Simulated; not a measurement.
Single-point calculation, with input and output: HfC

- system: HfC (2 atoms in the cell)
- method: DFT PBEsol, scalar-relativistic, plane waves, PAW, no spin polarisation

The structure derives from an entry of the Crystallography Open Database. It belongs to a series of runs on one base structure; here: strain +0.030 along x and y, -0.030 along z, atoms carried along.

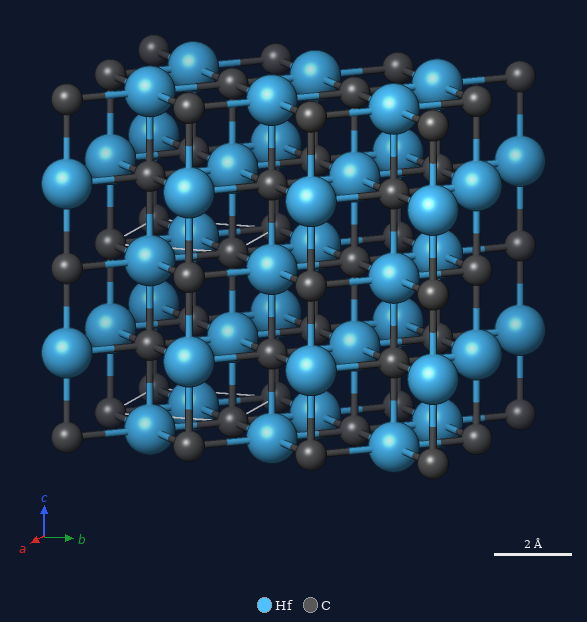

Figure 1. The structure as given in the input (ball-and-stick view of the cell 2 times as large as that of the calculation, set on its symmetry axes, repeated 2 × 3 × 2, seen slightly off an axis). An atom can appear more than once, as a periodic image.

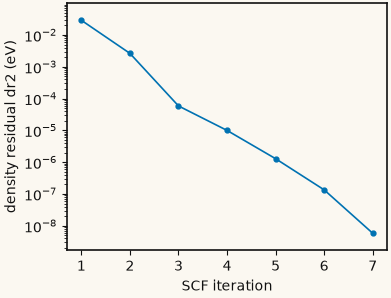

Figure 2. Convergence of the self-consistent field: density residual dr2 against the SCF iteration. The residual falls at every step.

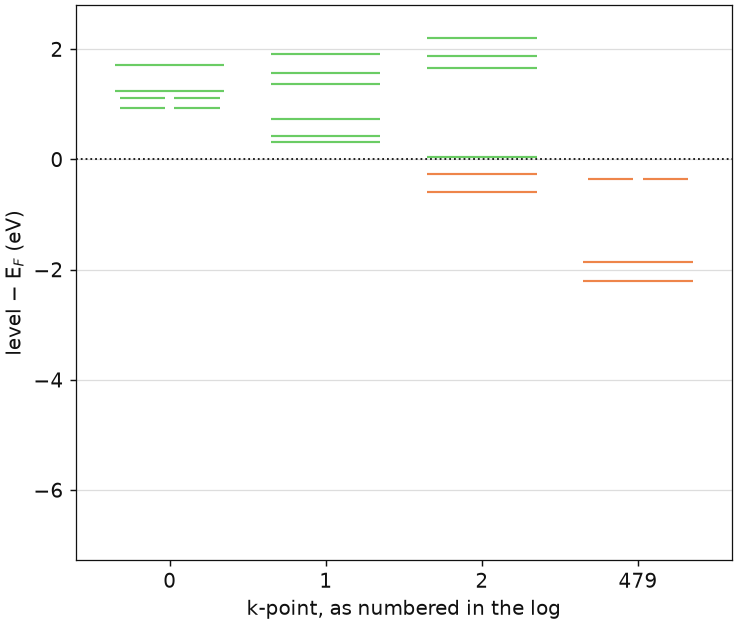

Figure 3. Kohn–Sham levels near the Fermi level (dotted) at the few k-points that the log prints; levels within 0.02 eV of each other stand side by side. The system is metallic on the full mesh.

The input that produced these results follows, with the program's output.

**Input file**
```yaml
crystal:
  lattice:
    - [0.0, 2.39475, 2.25525]
    - [2.39475, 0.0, 2.25525]
    - [2.39475, 2.39475, 0.0]
  atoms:
    - { symbol: Hf, position: [0.5, 0.5, 0.5] }
    - { symbol: C, position: [0.0, 0.0, 0.0] }
basis:
  ecutwfc: 420
kpoints:
  mp_grid: { grid: [18, 18, 18] }
hamiltonian:
  xc: pbesol
scf:
  occupations: { method: gaussian, width: 0.15 }
output:
  forces: true
  stress: true
  eigenvalues: true
```

Run as:
```bash
dft run input.yaml --threads 1 --pin off --max-ram 2560MiB --backend cpu --events-out ev --progress --plain --runs-dir out
```

**Output**
```
Engine: dft, aarch64-unknown-linux-gnu
Pseudopotentials: kind: paw
Pseudopotential: Hf, paw, valence charge 26, recommended cutoff 420 eV (normal), Hf.paw
Pseudopotential: C, paw, valence charge 4, recommended cutoff 420 eV (normal), C.paw
Functional definition: PBEsol
  exchange = pbesol_x
  correlation = pbesol_c
Crystal: 2 atoms, lattice volume = 25.867 Å³
Basis set: ecut = 420 eV, 519 PW (Γ), exchange–correlation on 48×48×48 points (8 copies of the dense FFT grid, shifted against one another)
Bands: 19, of which v1, the nominal top of the filled ones, is band 15 counted from 1 (14 counted from 0)
Symmetry: 16 space group operations
Space group: I4/mmm (ITA 139), of the structure as read, at distance tolerance 3.0e-5 Å
k-points: 480 of 5832
Non-local potential: Hf, projectors of the file, l = 0: 3, l = 1: 2, l = 2: 2, l = 3: 3
Non-local potential: C, projectors of the file, l = 0: 2, l = 1: 2, l = 2: 1
PAW form: soft (Blöchl's): semilocal exchange-correlation on the pseudo side does not see the compensation charge
PAW frozen core: Hf, regenerated for the run's functional, and the local potential with it (the file was generated under x = pbe(κ = 0.804, μ = 0.2195149727645171), c = pbe(β = 0.06672455060314922))
PAW frozen core: C, regenerated for the run's functional, and the local potential with it (the file was generated under x = pbe(κ = 0.804, μ = 0.2195149727645171), c = pbe(β = 0.06672455060314922))
PAW one-centre angular grid: Hf, 590 points (default); XC on 64 Gauss nodes
PAW one-centre angular grid: C, 110 points (default); XC on 64 Gauss nodes
Initial density: superposition of atomic densities (neutral atoms: chi_scale 0, normalization atom), corrected by the library's trained network
Initial wavefunctions: pseudopotential atomic-orbital guess
Functional: x = pbesol(κ = 0.804, μ = 0.12345679012345678), c = pbesol(β = 0.046)
SCF iter   1: F=—  HF=-15846.586626 eV  |F-HF|=—  |Δ(HF+E_count)|=         —  Δρ=9.44e-3  dr2=2.91e-2  ethr=1.77e-3  ⟨swp⟩=4.4  Hψ=36174  notcnv=0
preconditioner: auto → Kerker (q_TF=auto, 2.797 Å⁻¹)  [metal: Δε(μ)=0.008 eV  Ē_g=17.987 eV  σ=0.150 eV  W_gap=0.03  n_scr=14 (ndim 8)  ℏωp=38.6 eV  f_vac=0.000  D(μ)=0.29/eV (n_scr^D=0)]
SCF iter   2: F=—  HF=-15846.579928 eV  |F-HF|=—  |Δ(HF+E_count)|=   6.70e-3  Δρ=2.94e-3  dr2=2.65e-3  ethr=9.71e-5  ⟨swp⟩=1.0  Hψ=12970  notcnv=0
SCF iter   3: F=—  HF=-15846.579346 eV  |F-HF|=—  |Δ(HF+E_count)|=   5.82e-4  Δρ=6.87e-4  dr2=5.89e-5  ethr=8.82e-6  ⟨swp⟩=2.0  Hψ=11309  notcnv=0
SCF iter   4: F=—  HF=-15846.579375 eV  |F-HF|=—  |Δ(HF+E_count)|=   2.90e-5  Δρ=2.10e-4  dr2=1.00e-5  ethr=1.96e-7  ⟨swp⟩=2.0  Hψ=14956  notcnv=0
SCF iter   5: F=—  HF=-15846.579356 eV  |F-HF|=—  |Δ(HF+E_count)|=   1.95e-5  Δρ=7.10e-5  dr2=1.29e-6  ethr=3.34e-8  ⟨swp⟩=2.1  Hψ=16425  notcnv=0
SCF iter   6: F=—  HF=-15846.579357 eV  |F-HF|=—  |Δ(HF+E_count)|=   9.00e-7  Δρ=2.46e-5  dr2=1.35e-7  ethr=4.31e-9  ⟨swp⟩=2.0  Hψ=15595  notcnv=0
SCF iter   7: F=-15846.579357 eV  HF=-15846.579357 eV  |F-HF|=4.15e-10  |Δ(HF+E_count)|=   4.23e-8  Δρ=5.74e-6  dr2=5.82e-9  ethr=3.33e-10  ⟨swp⟩=5.0  Hψ=36963  notcnv=0
SCF 1 converged in 7 iterations: F = -15846.579357 eV  dr2 = 5.82e-9
  greatest PAW one-centre occupation: 0.998 electrons in one spin orbital (limit 2), on the Hf atom at site 0 (counted from 0), in its partial waves of l = 3
SCF converged after 7 iterations
Free energy (F): -15846.579357 eV
Harris-Foulkes:  -15846.579357 eV  (|F-HF|=4.15e-10)
Internal energy: -15846.576134 eV  (E = F + TS)
E sigma→0 (E₀):  -15846.577745 eV
Entropy (-TS):   -0.003223 eV (-1.612 meV/atom)
Fermi energy:    19.378487 eV
--- Per-component energies (eV) ---
  E_band       = 87.948210
  E_kinetic    = 509.152125
  E_local      = -5075.848489  (includes V_loc(G=0)·N_el)
  E_nonlocal   = -1211.603725
  E_hartree    = 2388.834045
  E_xc         = -345.421740
  E_vxc        = -325.415140  (∫ρ·V_xc dr)
  E_paw        = -6901.887551  (= ΣΔE_a)
  E_vpaw       = 1413.997443  (= ΣTr[D̂ρ^β])
  E_aug_tail   = 0.000006  (compensation charges beyond the density's cutoff)
  E_ewald      = -5211.072997
  E_core_change = 1.272192  (= ΣΔE_core)
  E_smearing   = -0.003223  (= −TS)
  E_closure    = -0.000000  (closes the sum)
  Σ components = -15846.579357   (vs F -15846.579357, Δ=0.00e0)
--- Forces (eV/Å), atoms counted from 1 ---
  atom   1  Hf     0.00000000     0.00000000    -0.00000000
  atom   2  C      0.00000000     0.00000000     0.00000000
  max |Σ_I F_I| component: 1.01e-28 eV/Å
--- Stress (GPa, compression-positive) ---
      -18.509968       0.000000       0.000000
        0.000000     -18.509968       0.000000
        0.000000       0.000000       4.000246
  P = ⅓ Tr σ = -11.0066 GPa (-110.066 kbar)
--- Band table (eV; the first three rows and the last of 480) ---
  k-point 0: bands = ["-41.8142", "-10.3013", "-10.3013", "-10.2460", "7.1901", "8.2054", "8.2054", "8.2083", "8.2382", "8.2924", "8.2924", "8.2956", "20.3108", "20.3108", "20.4865", "20.4865", "20.6180", "21.0958", "22.2252"]
  k-point 1: bands = ["-41.8132", "-10.3152", "-10.3041", "-10.2531", "7.2630", "8.2069", "8.2070", "8.2095", "8.2401", "8.2912", "8.2917", "8.2947", "19.6898", "19.8111", "20.1050", "20.7418", "20.9511", "21.2922", "22.6272"]
  k-point 2: bands = ["-41.8101", "-10.3640", "-10.3122", "-10.2639", "7.4740", "8.2115", "8.2116", "8.2144", "8.2476", "8.2874", "8.2880", "8.2943", "18.7867", "19.1099", "19.4148", "21.0403", "21.2503", "21.5858", "23.4966"]
  k-point 479: bands = ["-41.7608", "-10.7969", "-10.5531", "-10.5531", "8.2180", "8.2180", "8.2355", "8.2656", "8.2848", "8.2874", "8.2874", "9.1411", "17.1741", "17.5166", "19.0306", "19.0306", "24.5117", "25.8099", "25.8099"]
```

**Summary**

```json
{"quantity": "outcome", "value": "converged"}
{"quantity": "space group (tolerance 0.01 Å)", "value": "I4/mmm (139)"}
{"quantity": "electrons treated", "value": "30"}
{"quantity": "free energy", "value": "−15846.5794 eV"}
{"quantity": "Fermi energy", "value": "19.378 eV"}
{"quantity": "gap on the k-point mesh", "value": "none (metallic)"}
{"quantity": "pressure", "value": "−11.01 GPa"}
{"quantity": "largest force (length of the vector)", "value": "under 0.001 eV/Å"}
{"quantity": "hardware", "value": "1 thread of Arm Neoverse V2, 24 GiB of memory available, shared host"}
{"quantity": "wall time", "value": "10 s"}
{"quantity": "peak memory", "value": "0.47 GiB"}
```

Spin–orbit coupling is left out, which matters for Hf.
